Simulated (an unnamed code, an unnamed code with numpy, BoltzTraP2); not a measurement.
## PbSe: Seebeck coefficient, 600 K against p-type doping, fitted and tested on a withheld row

System: PbSe, 2 Pb and 2 Se in the cell, space group C2/m. Cell as run: a = 4.278, b = 4.278, c = 12.325 Å, angles 99.9, 100.0, 90.0°, 4 atoms. From the study “Band extrema and thermoelectric coefficients of PbSe”.

Method: DFT LDA, scalar-relativistic, plane waves, PAW (unnamed code). Settings shared by all rows: cutoff 420 eV. A second conduction valley lies only 0.000 eV higher, about kT at 300 K or less and within the error of the functional, so it shares the electrons and the place of the minimum is not settled. Semilocal functionals usually give gaps that are too small, and light masses that are too light along with them. Spin–orbit coupling is left out, which can shift and split bands of the heavier elements.

Boltzmann transport in rigid bands with a constant relaxation time, without phonon drag. Mean of the diagonal.

Results; the value marked ? is withheld:

```tsv
p-type doping (cm⁻³)	Seebeck coefficient, 600 K (μV/K)
1.000e17	791.5
1.000e18	605.4
3.000e18	510.9
1.000e19	407.5
3.000e19	313.8
1.000e20	?
3.000e20	133.9
1.000e21	86.1
```

What Seebeck coefficient, 600 K should the row at p-type doping = 1.000e20 cm⁻³ hold? Fit a suitable law to the other rows.

**Law.** For a non-degenerate semiconductor the Seebeck coefficient moves by (k/e) ln 10 = 198 μV/K for each decade of carriers, a straight line in log10 n. Only rows with |S| over 200 μV/K (a picked bound, near the onset of degeneracy) and past any maximum of |S| are used. In symbols, S = c0 + c1 log10 n, with Seebeck coefficient, 600 K in μV/K.

**Fit.** Least squares on 5 rows: the means are 18.3908 for log10 n and 525.82 for the value; the sums about the means are Sxx = 3.64543 and Sxy = -704.27. So c1 = Sxy/Sxx = -193.192 and c0 = 525.82 − c1 × 18.3908 = 4078.78.

```tsv
p-type doping (cm⁻³)	log10 n	computed	fit	computed − fit
1.000e17	17	791.5	794.52	-3.02
1.000e18	18	605.4	601.32	4.08
3.000e18	18.477	510.9	509.17	1.73
1.000e19	19	407.5	408.13	-0.63
3.000e19	19.477	313.8	315.98	-2.18
```

The slope is -193 μV/K a decade, 97 % of the non-degenerate 198.

**Prediction.** At p-type doping = 1.000e20 cm⁻³, log10 n = 20, so the law predicts 214.94 μV/K. The computed value is 213.9 μV/K, 1.04 below the prediction (0.5 % of it). The row lies beyond the fitted rows, so this is an extrapolation. The miss is smaller than the rms residual of the fit, 2.60.

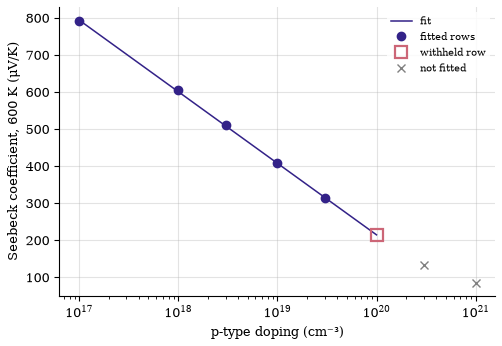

The rows, the fitted law and the withheld row.

Measured cost of this study's runs, whether or not they are used above (unnamed code, LDA, PbSe, 4 atoms, cutoff 420 eV), all on 2 threads of Intel Xeon Platinum 8259CL at 2.50GHz (Skylake/Cascade Lake), shared host:

| run | k-mesh | dense mesh | runs | wall time |
| --- | --- | --- | --- | --- |
| SCF | 4×4×4 | – | 1 | 13 s |
| cell relaxation | 6×6×6 | – | 3 | 2.1 to 2.9 min each |
| SCF, dense-mesh levels and bands, from a saved state | 6×6×6 | 8×8×8 | 1 | 96 s |
| SCF and states at listed k-points, from a saved state | 6×6×6 | – | 3 | 51 to 93 s each |

[Launcher and loader lines and one remark on files are left out of these logs.]

[Logs are printed without paths, hosts, clocks, repeated set-up lines and the standing remarks that a program may print on its own settings, such as how far it seeks lower states.]

[Hosts, paths, dates, database ids (printed as entryN), source tags and the programs' standing remarks are cut or masked in the printed files.]
